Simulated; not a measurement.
## HF: single-point calculation

HF, computed with RKS PBE0-D4/def2-TZVPP.

The geometry comes from this level: PBE0-D4/def2-TZVP.

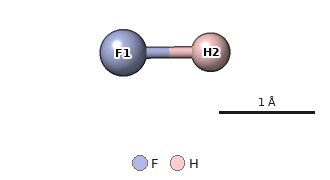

*The structure as given in the input (ball-and-stick view, seen at a tilt; atoms are numbered from 1 in the order of the input).*

## Results in brief

```tsv
quantity	value
outcome	converged
total energy	−2731.8626 eV
mean-field energy	−2731.8611 eV
dispersion energy	−0.0015 eV
SCF solution under orbital rotations	stable
HOMO	−11.65 eV
LUMO	0.84 eV
hardware	4 threads of AMD EPYC, 31 GiB of memory available, shared host
peak memory	0.49 GiB
```

## Input
```yaml
crystal:
  periodic: [false, false, false]
  atoms:
    - {symbol: F, position_ang: [1.703730, -0.476422, -2.973794]}
    - {symbol: H, position_ang: [1.246080, -0.355897, -2.184790]}
basis:
  gaussian: {orbitals: def2-TZVPP}
hamiltonian: {xc: pbe0, dispersion: d4}
output: {orbitals: {seedname: orbitals}}
```

Command:
```bash
dft run in.yaml --threads 4 --pin off --events-out ev --progress --plain --max-ram 9574MiB
```

## Output
```
Functional definition: PBE0
  name "PBE0"
  cite "Adamo & Barone, J. Chem. Phys. 110, 6158 (1999) doi:10.1063/1.478522"
  cite "Perdew, Burke & Ernzerhof, Phys. Rev. Lett. 77, 3865 (1996) doi:10.1103/PhysRevLett.77.3865"
  parent pbe
  parameter a = 0.25
  parameter kappa = 0.804
  parameter beta = 0.06672455060314922
  exchange = (1 - a)*pbe_x(kappa = kappa, mu = beta*pi^2/3) + a*exact_x
  correlation = pbe_c(beta = beta)
215 factors; their error is unknown
mean field evaluation 1: about -2730.4890 eV, gradient 3.2e1 eV
mean field evaluation 2: about -2729.1969 eV, gradient 4.6e1 eV
mean field evaluation 4: about -2731.8468 eV, gradient 1.0e-1 eV
mean field evaluation 8: about -2731.8611 eV, gradient 6.3e-3 eV
mean field -2731.86111793 eV, -100.3940443620 hartree, gradient 4.0e-5 eV, S^2 0.000000; 0 other end points of the search recorded, 0 dependent functions left out
reference -2731.86112664 eV, -100.3940446822 hartree; 5, 5 occupied and 40, 40 virtual orbitals, 215 factors
Total energy: -2731.86263994 eV, -100.3941002947 hartree
```

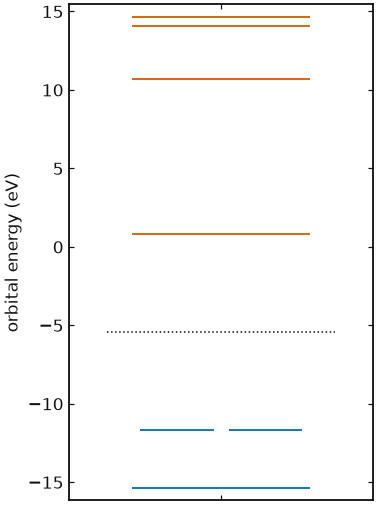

*Orbital energies near the frontier; the dotted line parts filled from empty levels, and levels within 0.02 eV of each other stand side by side.*

Highest filled −11.65 eV, lowest empty 0.84 eV, 12.49 eV apart.
